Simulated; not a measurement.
## Phonon calculation of PbO

The run: phonon calculation of PbO (P4/nmm, 4 atoms in the cell). Method and program: DFT, PBEsol, all-electron LAPW, scalar-relativistic; harmonic phonons by finite displacements, no spin polarisation.

The structure derives from an entry of the Crystallography Open Database. It belongs to a series of runs on one base structure; here: volume scaled by 1.030. Figures and captions count atoms from 1; the log counts them from 0 in places.

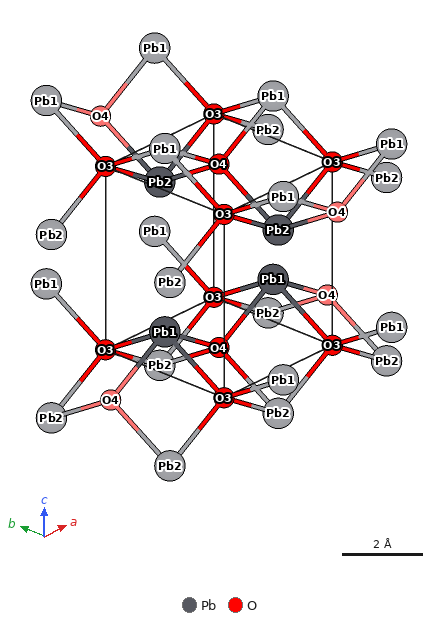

Fig. 1: The structure (ball-and-stick view of the cell of the calculation, seen at an oblique angle; neighbours outside the cell are drawn fainter; atoms are numbered from 1 in the order of the input). An atom can appear more than once, as a periodic image. Near neighbours in the periodic cell (some may lie outside the picture): Pb has 4 O at 2.33 Å; O has 4 Pb at 2.33 Å.

**Input file**
```yaml
crystal:
  lattice:
    - [4.0269608143, 0.0, 0.0]
    - [0.0, 4.0269608143, 0.0]
    - [0.0, 0.0, 5.13007619356]
  atoms:
    - { symbol: Pb, position: [0.0, 0.5, 0.228283415129] }
    - { symbol: Pb, position: [0.5, 0.0, 0.771716584871] }
    - { symbol: O, position: [0.0, 0.0, 0.0] }
    - { symbol: O, position: [0.5, 0.5, 0.0] }
kpoints:
  mp_grid: { grid: [6, 6, 4] }
scf:
  occupations: { method: fixed }
hamiltonian:
  xc: pbesol
  pseudopotentials: { kind: all_electron, lapw: { basis_error: 0.001 } }
phonons:
  supercell: [1, 1, 1]
```

Machine: 1 thread of Intel Xeon (Sapphire Rapids), 32 GiB of memory available, shared host.

Launch command:
```bash
dft run input.yaml --threads 1 --pin off --max-ram 3072MiB --backend cpu --events-out ev --progress --plain --runs-dir out
```

**Log**
```
LAPW: plane waves up to 9.441 Å⁻¹, error target 1.0e-3 eV per atom; small_component_spin mean_spin; O in spheres of 0.994 Å, 8 of its electrons in bands, Dirac shells []; Pb in spheres of 1.265 Å, 46 of its electrons in bands, Dirac shells [] (how accurate: hamiltonian.pseudopotentials.lapw.basis_error, Limitations)
Engine: dft, x86_64-unknown-linux-gnu
Pseudopotentials: kind: all_electron
Pseudopotential: Pb, LAPW, valence charge 46, lapw/all_electron/scalar/gaussian/Pb, Koelling and Harmon's equation, gaussian nucleus
Pseudopotential: O, LAPW, valence charge 8, lapw/all_electron/scalar/gaussian/O, Koelling and Harmon's equation, gaussian nucleus
Functional definition: PBEsol
  exchange = pbesol_x
  correlation = pbesol_c
davidson cushion auto → on  (no smearing: the cushion is to keep the highest requested band from converging to the state above it; pin scf.eigensolver.cushion to override)
Crystal: 4 atoms, lattice volume = 83.191 Å³
Basis set: ecut = 339.61561817155405 eV, 1191 PW (Γ), exchange–correlation at level 2
Bands: 65, of which v1, the nominal top of the filled ones, is band 54 counted from 1 (53 counted from 0)
Symmetry: 16 space group operations
k-points: 30 of 144
Non-local potential: Pb, projectors of the file, none
Non-local potential: O, projectors of the file, none
Initial density: superposition of atomic densities (chi_scale 0.1, normalization cell, long waves kept (reshape's long-wave potential 0.20 eV rms))
Initial wavefunctions: plane waves of lowest kinetic energy (no species holds an atomic orbital)
Functional: x = pbesol(κ = 0.804, μ = 0.12345679012345678), c = pbesol(β = 0.046)
iter 1 solved again at ethr=9.39e-3 eV; its pass at ethr=1.00e-1 eV (dr2=1.01e1 eV) is discarded
SCF iter   1: F=—  HF=-1139917.600250 eV  |F-HF|=—  |Δ(HF+E_count)|=         —  Δρ=8.41e-2  dr2=1.01e1  ethr=9.39e-3  ⟨swp⟩=2.0  Hψ=11741  notcnv=0
preconditioner: auto → Resta (q_TF=auto, 2.850 Å⁻¹)  ε∞=2.7  [insulator: Δε(μ)=3.250 eV  Ē_g=19.482 eV  n_scr=28 (ndim 8)  ℏωp=25.7 eV  f_vac=0.288  ε∞_Penn≈2.7]
SCF iter   2: F=—  HF=-1139914.453132 eV  |F-HF|=—  |Δ(HF+E_count)|=    3.15e0  Δρ=3.14e-2  dr2=1.04e0  ethr=9.39e-3  ⟨swp⟩=3.0  Hψ=5485  notcnv=0
SCF iter   3: F=—  HF=-1139913.370039 eV  |F-HF|=—  |Δ(HF+E_count)|=    1.08e0  Δρ=2.11e-2  dr2=6.45e-1  ethr=9.63e-4  ⟨swp⟩=3.0  Hψ=6365  notcnv=0
SCF iter   4: F=—  HF=-1139913.347061 eV  |F-HF|=—  |Δ(HF+E_count)|=         —  Δρ=1.40e-2  dr2=3.39e-1  ethr=5.97e-4  ⟨swp⟩=3.0  Hψ=5980  notcnv=0
the basis was enlarged: its passes take 488.6 KiB over the memory plan, 1 of 1 planned eigensolver slots
SCF iter   5: F=—  HF=-1139913.282914 eV  |F-HF|=—  |Δ(HF+E_count)|=   6.41e-2  Δρ=8.68e-3  dr2=1.22e-1  ethr=3.14e-4  ⟨swp⟩=2.0  Hψ=5845  notcnv=0
iter 6 solved again at ethr=2.66e-6 eV; its pass at ethr=1.13e-4 eV (dr2=2.88e-3 eV) is discarded
SCF iter   6: F=—  HF=-1139913.243176 eV  |F-HF|=—  |Δ(HF+E_count)|=   3.97e-2  Δρ=1.36e-3  dr2=2.87e-3  ethr=2.66e-6  ⟨swp⟩=2.4  Hψ=9982  notcnv=0
SCF iter   7: F=—  HF=-1139913.241905 eV  |F-HF|=—  |Δ(HF+E_count)|=   1.27e-3  Δρ=2.12e-4  dr2=6.21e-5  ethr=2.66e-6  ⟨swp⟩=3.0  Hψ=6147  notcnv=0
SCF iter   8: F=—  HF=-1139913.241934 eV  |F-HF|=—  |Δ(HF+E_count)|=   2.87e-5  Δρ=1.06e-4  dr2=1.66e-5  ethr=5.75e-8  ⟨swp⟩=3.0  Hψ=6463  notcnv=0
SCF iter   9: F=—  HF=-1139913.241940 eV  |F-HF|=—  |Δ(HF+E_count)|=   6.45e-6  Δρ=2.45e-5  dr2=9.82e-7  ethr=1.54e-8  ⟨swp⟩=3.1  Hψ=6362  notcnv=0
SCF iter  10: F=—  HF=-1139913.241942 eV  |F-HF|=—  |Δ(HF+E_count)|=   1.23e-6  Δρ=8.17e-6  dr2=1.14e-7  ethr=9.09e-10  ⟨swp⟩=4.0  Hψ=6542  notcnv=0
SCF iter  11: F=—  HF=-1139913.241942 eV  |F-HF|=—  |Δ(HF+E_count)|=   1.05e-7  Δρ=1.50e-6  dr2=3.22e-9  ethr=1.06e-10  ⟨swp⟩=3.9  Hψ=6507  notcnv=0
SCF iter  12: F=-1139913.241942 eV  HF=-1139913.241942 eV  |F-HF|=1.40e-9  |Δ(HF+E_count)|=   1.86e-9  Δρ=3.82e-7  dr2=2.01e-10  ethr=2.32e-11 (applied; sched 2.98e-12)  ⟨swp⟩=3.0  Hψ=6245  notcnv=0
SCF 1 converged in 12 iterations: F = -1139913.241942 eV  dr2 = 2.01e-10
Symmetry: 2 space group operations
k-points: 47 of 144 (time reversal used)
Initial density: handed on by an earlier stage of this run
Initial wavefunctions: plane waves of lowest kinetic energy (no species holds an atomic orbital; no wavefunctions were taken with the density)
iter 1 solved again at ethr=4.97e-8 eV; its pass at ethr=1.00e-1 eV (dr2=5.36e-5 eV) is discarded
SCF iter   1: F=—  HF=-1139913.241627 eV  |F-HF|=—  |Δ(HF+E_count)|=         —  Δρ=2.08e-4  dr2=5.01e-5  ethr=4.97e-8  ⟨swp⟩=5.8  Hψ=24334  notcnv=0
preconditioner: auto → Resta (q_TF=auto, 2.850 Å⁻¹)  ε∞=2.9  [insulator: Δε(μ)=1.385 eV  Ē_g=18.913 eV  n_scr=28 (ndim 8)  ℏωp=25.7 eV  f_vac=0.335  ε∞_Penn≈2.9]
SCF iter   2: F=—  HF=-1139913.241618 eV  |F-HF|=—  |Δ(HF+E_count)|=   9.11e-6  Δρ=1.11e-4  dr2=1.94e-5  ethr=4.64e-8  ⟨swp⟩=2.0  Hψ=9261  notcnv=0
SCF iter   3: F=—  HF=-1139913.241617 eV  |F-HF|=—  |Δ(HF+E_count)|=   6.02e-7  Δρ=7.81e-5  dr2=5.50e-6  ethr=1.79e-8  ⟨swp⟩=3.0  Hψ=9411  notcnv=0  defer=1
SCF iter   4: F=—  HF=-1139913.241617 eV  |F-HF|=—  |Δ(HF+E_count)|=   5.99e-7  Δρ=2.48e-5  dr2=6.36e-7  ethr=5.09e-9  ⟨swp⟩=3.0  Hψ=9399  notcnv=0  defer=2
iter 5 solved again at ethr=4.58e-11 eV; its pass at ethr=5.89e-10 eV (dr2=4.95e-8 eV) is discarded
SCF iter   5: F=—  HF=-1139913.241617 eV  |F-HF|=—  |Δ(HF+E_count)|=   3.06e-7  Δρ=7.00e-6  dr2=4.95e-8  ethr=4.58e-11  ⟨swp⟩=2.0  Hψ=16739  notcnv=0
SCF iter   6: F=—  HF=-1139913.241617 eV  |F-HF|=—  |Δ(HF+E_count)|=   5.52e-8  Δρ=1.86e-6  dr2=3.77e-9  ethr=4.58e-11  ⟨swp⟩=3.1  Hψ=10070  notcnv=0
SCF iter   7: F=—  HF=-1139913.241617 eV  |F-HF|=—  |Δ(HF+E_count)|=   5.12e-9  Δρ=6.96e-7  dr2=5.69e-10  ethr=2.29e-11 (applied; sched 3.49e-12)  ⟨swp⟩=3.0  Hψ=9741  notcnv=0
SCF iter   8: F=-1139913.241617 eV  HF=-1139913.241617 eV  |F-HF|=0.00e0  |Δ(HF+E_count)|=   4.19e-9  Δρ=2.81e-7  dr2=8.03e-11  ethr=2.20e-11 (applied; sched 1.00e-12)  ⟨swp⟩=3.0  Hψ=9392  notcnv=0
SCF 2 converged in 8 iterations: F = -1139913.241617 eV  dr2 = 8.03e-11
iter 1 solved again at ethr=5.55e-8 eV; its pass at ethr=1.00e-1 eV (dr2=6.00e-5 eV) is discarded
SCF iter   1: F=—  HF=-1139913.241596 eV  |F-HF|=—  |Δ(HF+E_count)|=         —  Δρ=2.08e-4  dr2=4.88e-5  ethr=5.55e-8  ⟨swp⟩=5.7  Hψ=24170  notcnv=0
preconditioner: auto → Resta (q_TF=auto, 2.850 Å⁻¹)  ε∞=2.9  [insulator: Δε(μ)=1.410 eV  Ē_g=18.922 eV  n_scr=28 (ndim 8)  ℏωp=25.7 eV  f_vac=0.336  ε∞_Penn≈2.9]
SCF iter   2: F=—  HF=-1139913.241587 eV  |F-HF|=—  |Δ(HF+E_count)|=   9.06e-6  Δρ=1.12e-4  dr2=1.94e-5  ethr=4.52e-8  ⟨swp⟩=2.0  Hψ=9262  notcnv=0
SCF iter   3: F=—  HF=-1139913.241587 eV  |F-HF|=—  |Δ(HF+E_count)|=   8.32e-7  Δρ=7.80e-5  dr2=5.47e-6  ethr=1.80e-8  ⟨swp⟩=3.0  Hψ=9386  notcnv=0  defer=1
SCF iter   4: F=—  HF=-1139913.241586 eV  |F-HF|=—  |Δ(HF+E_count)|=   4.57e-7  Δρ=2.45e-5  dr2=6.16e-7  ethr=5.06e-9  ⟨swp⟩=3.0  Hψ=9428  notcnv=0
iter 5 solved again at ethr=4.41e-11 eV; its pass at ethr=5.71e-10 eV (dr2=4.76e-8 eV) is discarded
SCF iter   5: F=—  HF=-1139913.241586 eV  |F-HF|=—  |Δ(HF+E_count)|=   3.25e-7  Δρ=6.87e-6  dr2=4.76e-8  ethr=4.41e-11  ⟨swp⟩=2.0  Hψ=16743  notcnv=0  defer=1
SCF iter   6: F=—  HF=-1139913.241587 eV  |F-HF|=—  |Δ(HF+E_count)|=   2.98e-8  Δρ=1.80e-6  dr2=3.53e-9  ethr=4.40e-11  ⟨swp⟩=3.0  Hψ=10072  notcnv=0
SCF iter   7: F=—  HF=-1139913.241587 eV  |F-HF|=—  |Δ(HF+E_count)|=   1.49e-8  Δρ=6.14e-7  dr2=4.48e-10  ethr=2.29e-11 (applied; sched 3.27e-12)  ⟨swp⟩=3.0  Hψ=9759  notcnv=0
SCF iter   8: F=-1139913.241587 eV  HF=-1139913.241587 eV  |F-HF|=0.00e0  |Δ(HF+E_count)|=   5.82e-9  Δρ=2.73e-7  dr2=7.62e-11  ethr=2.20e-11 (applied; sched 1.00e-12)  ⟨swp⟩=3.0  Hψ=9344  notcnv=0
SCF 3 converged in 8 iterations: F = -1139913.241587 eV  dr2 = 7.62e-11
k-points: 56 of 144 (time reversal used)
iter 1 solved again at ethr=1.14e-7 eV; its pass at ethr=1.00e-1 eV (dr2=1.23e-4 eV) is discarded
SCF iter   1: F=—  HF=-1139913.241658 eV  |F-HF|=—  |Δ(HF+E_count)|=         —  Δρ=3.02e-4  dr2=1.16e-4  ethr=1.14e-7  ⟨swp⟩=5.9  Hψ=27669  notcnv=0
preconditioner: auto → Resta (q_TF=auto, 2.850 Å⁻¹)  ε∞=2.9  [insulator: Δε(μ)=1.398 eV  Ē_g=18.917 eV  n_scr=28 (ndim 8)  ℏωp=25.7 eV  f_vac=0.335  ε∞_Penn≈2.9]
SCF iter   2: F=—  HF=-1139913.241630 eV  |F-HF|=—  |Δ(HF+E_count)|=   2.76e-5  Δρ=1.71e-4  dr2=3.61e-5  ethr=1.08e-7  ⟨swp⟩=2.4  Hψ=11066  notcnv=0
iter 3 solved again at ethr=1.02e-9 eV; its pass at ethr=3.34e-8 eV (dr2=1.10e-6 eV) is discarded
SCF iter   3: F=—  HF=-1139913.241621 eV  |F-HF|=—  |Δ(HF+E_count)|=   9.49e-6  Δρ=2.99e-5  dr2=1.10e-6  ethr=1.02e-9  ⟨swp⟩=2.0  Hψ=19732  notcnv=0
SCF iter   4: F=—  HF=-1139913.241621 eV  |F-HF|=—  |Δ(HF+E_count)|=   2.25e-7  Δρ=1.08e-5  dr2=1.42e-7  ethr=1.02e-9  ⟨swp⟩=3.0  Hψ=11810  notcnv=0
SCF iter   5: F=—  HF=-1139913.241621 eV  |F-HF|=—  |Δ(HF+E_count)|=   1.16e-7  Δρ=6.55e-6  dr2=5.03e-8  ethr=1.31e-10  ⟨swp⟩=3.0  Hψ=11878  notcnv=0
SCF iter   6: F=—  HF=-1139913.241621 eV  |F-HF|=—  |Δ(HF+E_count)|=   5.36e-9  Δρ=3.03e-6  dr2=9.36e-9  ethr=4.65e-11  ⟨swp⟩=3.0  Hψ=11706  notcnv=0
SCF iter   7: F=—  HF=-1139913.241621 eV  |F-HF|=—  |Δ(HF+E_count)|=   6.52e-9  Δρ=1.47e-6  dr2=2.50e-9  ethr=2.29e-11 (applied; sched 8.66e-12)  ⟨swp⟩=3.0  Hψ=11609  notcnv=0
SCF iter   8: F=-1139913.241621 eV  HF=-1139913.241621 eV  |F-HF|=1.16e-9  |Δ(HF+E_count)|=  6.98e-10  Δρ=6.79e-7  dr2=5.27e-10  ethr=2.21e-11 (applied; sched 2.32e-12)  ⟨swp⟩=3.0  Hψ=11228  notcnv=0
SCF 4 converged in 8 iterations: F = -1139913.241621 eV  dr2 = 5.27e-10
iter 1 solved again at ethr=1.15e-7 eV; its pass at ethr=1.00e-1 eV (dr2=1.24e-4 eV) is discarded
SCF iter   1: F=—  HF=-1139913.241651 eV  |F-HF|=—  |Δ(HF+E_count)|=         —  Δρ=3.03e-4  dr2=1.17e-4  ethr=1.15e-7  ⟨swp⟩=5.9  Hψ=27661  notcnv=0
SCF iter   2: F=—  HF=-1139913.241623 eV  |F-HF|=—  |Δ(HF+E_count)|=   2.79e-5  Δρ=1.72e-4  dr2=3.63e-5  ethr=1.08e-7  ⟨swp⟩=2.4  Hψ=11061  notcnv=0
iter 3 solved again at ethr=1.04e-9 eV; its pass at ethr=3.36e-8 eV (dr2=1.12e-6 eV) is discarded
SCF iter   3: F=—  HF=-1139913.241614 eV  |F-HF|=—  |Δ(HF+E_count)|=   9.58e-6  Δρ=3.01e-5  dr2=1.12e-6  ethr=1.04e-9  ⟨swp⟩=2.0  Hψ=19732  notcnv=0
SCF iter   4: F=—  HF=-1139913.241614 eV  |F-HF|=—  |Δ(HF+E_count)|=   2.28e-7  Δρ=1.10e-5  dr2=1.49e-7  ethr=1.04e-9  ⟨swp⟩=3.0  Hψ=11804  notcnv=0
SCF iter   5: F=—  HF=-1139913.241614 eV  |F-HF|=—  |Δ(HF+E_count)|=   1.20e-7  Δρ=6.72e-6  dr2=5.30e-8  ethr=1.38e-10  ⟨swp⟩=3.0  Hψ=11876  notcnv=0
SCF iter   6: F=—  HF=-1139913.241614 eV  |F-HF|=—  |Δ(HF+E_count)|=   6.29e-9  Δρ=3.06e-6  dr2=9.44e-9  ethr=4.91e-11  ⟨swp⟩=3.0  Hψ=11672  notcnv=0
SCF iter   7: F=—  HF=-1139913.241614 eV  |F-HF|=—  |Δ(HF+E_count)|=   7.68e-9  Δρ=1.50e-6  dr2=2.61e-9  ethr=2.29e-11 (applied; sched 8.74e-12)  ⟨swp⟩=3.0  Hψ=11634  notcnv=0
SCF iter   8: F=-1139913.241614 eV  HF=-1139913.241614 eV  |F-HF|=9.31e-10  |Δ(HF+E_count)|=   3.03e-9  Δρ=6.82e-7  dr2=5.30e-10  ethr=2.21e-11 (applied; sched 2.42e-12)  ⟨swp⟩=3.0  Hψ=11220  notcnv=0
SCF 5 converged in 8 iterations: F = -1139913.241614 eV  dr2 = 5.30e-10
SCF converged after 12 iterations
Free energy (F): -1139913.241942 eV
Harris-Foulkes:  -1139913.241942 eV  (|F-HF|=1.40e-9)
Internal energy: -1139913.241942 eV  (E = F + TS)
E sigma→0 (E₀):  -1139913.241942 eV
Fermi energy:    11.159551 eV
--- Per-component energies (eV) ---
  E_band       = -14245.123566
  E_kinetic    = 1313534.878139
  E_xc         = -21306.483258
  E_electrostatic = -2432141.636822  (all electrons and nuclei)
  E_smearing   = -0.000000  (= −TS)
  E_closure    = 0.000000  (closes the sum)
  E_atoms      = -1139890.396477  (free atoms, spherical and without spin; not in F)
  Σ components = -1139913.241942   (vs F -1139913.241942, Δ=0.00e0)
  Basis errors (estimates in eV, not in F): energy 4.5e-4 per atom: plane waves 4.0e-4 (2.4e-4 summed), levels above the bands 0.0e0, relativity 8.0e-8, radial functions 4.6e-5, core shells 1.2e-7; eigenvalues (radial functions only) 3.3e-6; not estimated: angular momenta, meshes, grids; target (lapw.basis_error) 1.0e-3; muffin-tin radii O 0.994 Å, Pb 1.265 Å
--- Forces (eV/Å), atoms counted from 1 ---
  atom   1  Pb     0.00000000     0.00000000     0.00206699
  atom   2  Pb    -0.00000000     0.00000000    -0.00206699
  atom   3  O     -0.00000000     0.00000000    -0.00000000
  atom   4  O     -0.00000000     0.00000000    -0.00000000
  max |Σ_I F_I| component: 1.73e-17 eV/Å
--- Band table (eV; the first three rows and the last of 30) ---
  k-point 0: bands = ["-492.0069", "-492.0069", "-384.6076", "-384.6076", "-384.6003", "-384.6003", "-384.5968", "-384.5968", "-384.5968", "-384.5968", "-384.5948", "-384.5948", "-127.2144", "-127.2144", "-116.2523", "-116.2523", "-116.2523", "-116.2523", "-116.2492", "-116.2492", "-116.2440", "-116.2440", "-116.2435", "-116.2435", "-116.2435", "-116.2435", "-116.2432", "-116.2432", "-69.0203", "-69.0196", "-69.0090", "-69.0090", "-69.0086", "-69.0086", "-6.9660", "-6.4966", "-4.7120", "-4.7120", "-4.6488", "-4.6362", "-4.5603", "-4.5024", "-4.5024", "-4.4864", "-4.4659", "-3.1093", "4.0509", "4.7480", "6.9896", "6.9896", "9.5373", "9.5373", "9.5687", "11.1501", "13.3238", "16.2696", "16.9046", "16.9046", "17.5944", "17.5944", "18.7117", "19.2567", "20.7545", "24.7098", "26.0664"]
  k-point 1: bands = ["-492.0069", "-492.0069", "-384.6076", "-384.6076", "-384.6003", "-384.6003", "-384.5968", "-384.5968", "-384.5968", "-384.5968", "-384.5948", "-384.5948", "-127.2144", "-127.2144", "-116.2523", "-116.2523", "-116.2523", "-116.2523", "-116.2492", "-116.2492", "-116.2440", "-116.2440", "-116.2435", "-116.2435", "-116.2435", "-116.2435", "-116.2432", "-116.2432", "-69.0203", "-69.0197", "-69.0090", "-69.0090", "-69.0086", "-69.0086", "-6.9571", "-6.4909", "-4.6939", "-4.6939", "-4.6476", "-4.6324", "-4.5514", "-4.5238", "-4.5238", "-4.4910", "-4.4748", "-3.1045", "3.2418", "5.8673", "7.0523", "7.0523", "9.5263", "9.5263", "9.5499", "10.8606", "13.0139", "15.8415", "15.8415", "15.9466", "18.6868", "18.8647", "18.8647", "19.5823", "23.0095", "24.7670", "25.3108"]
  k-point 2: bands = ["-492.0069", "-492.0069", "-384.6076", "-384.6076", "-384.6003", "-384.6003", "-384.5968", "-384.5968", "-384.5968", "-384.5968", "-384.5948", "-384.5948", "-127.2144", "-127.2144", "-116.2523", "-116.2523", "-116.2523", "-116.2523", "-116.2492", "-116.2492", "-116.2440", "-116.2440", "-116.2435", "-116.2435", "-116.2435", "-116.2435", "-116.2432", "-116.2432", "-69.0202", "-69.0198", "-69.0090", "-69.0090", "-69.0087", "-69.0087", "-6.9481", "-6.4852", "-4.6697", "-4.6697", "-4.6591", "-4.6142", "-4.5513", "-4.5513", "-4.5398", "-4.4972", "-4.4866", "-3.0998", "2.8419", "6.6769", "7.1175", "7.1175", "9.5136", "9.5136", "9.5312", "10.3886", "12.9207", "15.3194", "15.3194", "15.3535", "19.6138", "19.6138", "19.7003", "19.9795", "23.1886", "24.7662", "24.8336"]
  k-point 29: bands = ["-492.0069", "-492.0069", "-384.6076", "-384.6076", "-384.6003", "-384.6003", "-384.5968", "-384.5968", "-384.5968", "-384.5968", "-384.5948", "-384.5948", "-127.2144", "-127.2144", "-116.2523", "-116.2523", "-116.2523", "-116.2523", "-116.2492", "-116.2492", "-116.2440", "-116.2440", "-116.2435", "-116.2435", "-116.2435", "-116.2435", "-116.2432", "-116.2432", "-69.0200", "-69.0200", "-69.0092", "-69.0092", "-69.0088", "-69.0088", "-6.6210", "-6.6210", "-4.5864", "-4.5864", "-4.5403", "-4.5403", "-4.5361", "-4.5361", "-4.5130", "-4.5130", "-3.6586", "-3.6586", "3.0729", "3.0729", "7.4904", "7.4904", "9.1014", "9.1014", "10.1726", "10.1726", "14.7368", "14.7368", "15.6680", "15.6680", "16.7601", "16.7601", "21.8747", "21.8747", "25.1656", "25.1656", "25.2485"]
--- Phonons: 4 displaced members + reference (amplitude 0.01 Å, Σ member SCF iterations 32) ---
  symmetry images taken by strict's conditions (phonons.symmetry_images: auto; settled by no image being taken that strict refuses)
  ASR residual: 3.613e-4 → 0.000e0 eV/Å²; symmetrization residual: 2.721e-4 eV/Å²
  largest component of a force at the reference: 2.1e-3 eV/Å
  ASR residual per site (eV/Å²): 3.29e-4 3.29e-4 3.61e-4 3.61e-4
  Γ frequencies (cm⁻¹): 0.00 0.00 0.00 80.30 80.30 142.04 242.87 242.87 335.78 385.57 389.19 389.19
  density of states and harmonic sums: on the 15×15×12 q-mesh, interpolated from the force constants of a 1×1×1 supercell (no non-analytic term)
  largest difference from the sums on the solved wave vectors: F 6.27e-1 eV, S 8.84e-4 and C_V 2.57e-4 eV/K
  zero-point energy: 0.153677 eV/cell   skipped modes (ω ≤ 0): 21, of them read as no rigid motion or as one in doubt: 18 (1.222e-2 modes/cell left out, lowest 0.00 cm⁻¹)   left out of the sums: 1.11e-3 of the cell's modes: C_V's classical limit lies that fraction below 3 k_B per atom; for a crystal, a wire or a layer, F and S can be off by more, and a phonons.interpolated_qmesh denser along its periods is the remedy for the sampling
```

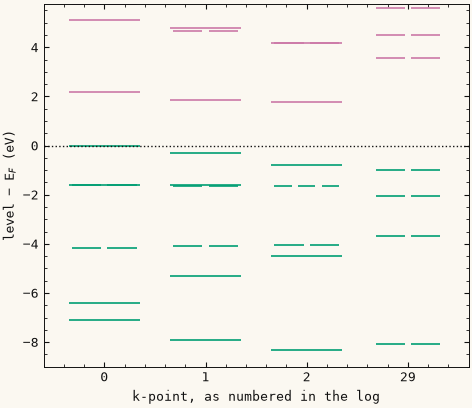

Fig. 2: Kohn–Sham levels near the Fermi level (dotted) at the few k-points that the log prints; levels within 0.02 eV of each other stand side by side. Among these points the highest filled and lowest empty levels are 1.77 eV apart; the gap on the full mesh, 1.40 eV, has an edge at a point that isn't printed.

**Key numbers**

```tsv
quantity	value
outcome	converged
space group (tolerance 0.01 Å)	P4/nmm (129)
electrons in bands (core shells apart)	108
free energy	−1139913.2419 eV
Fermi energy	11.160 eV
gap on the k-point mesh	1.40 eV
largest force (length of the vector)	0.002 eV/Å
wall time	8.6 min
peak memory	0.84 GiB
```

**Notes**

Spin–orbit coupling is left out, which matters for Pb.
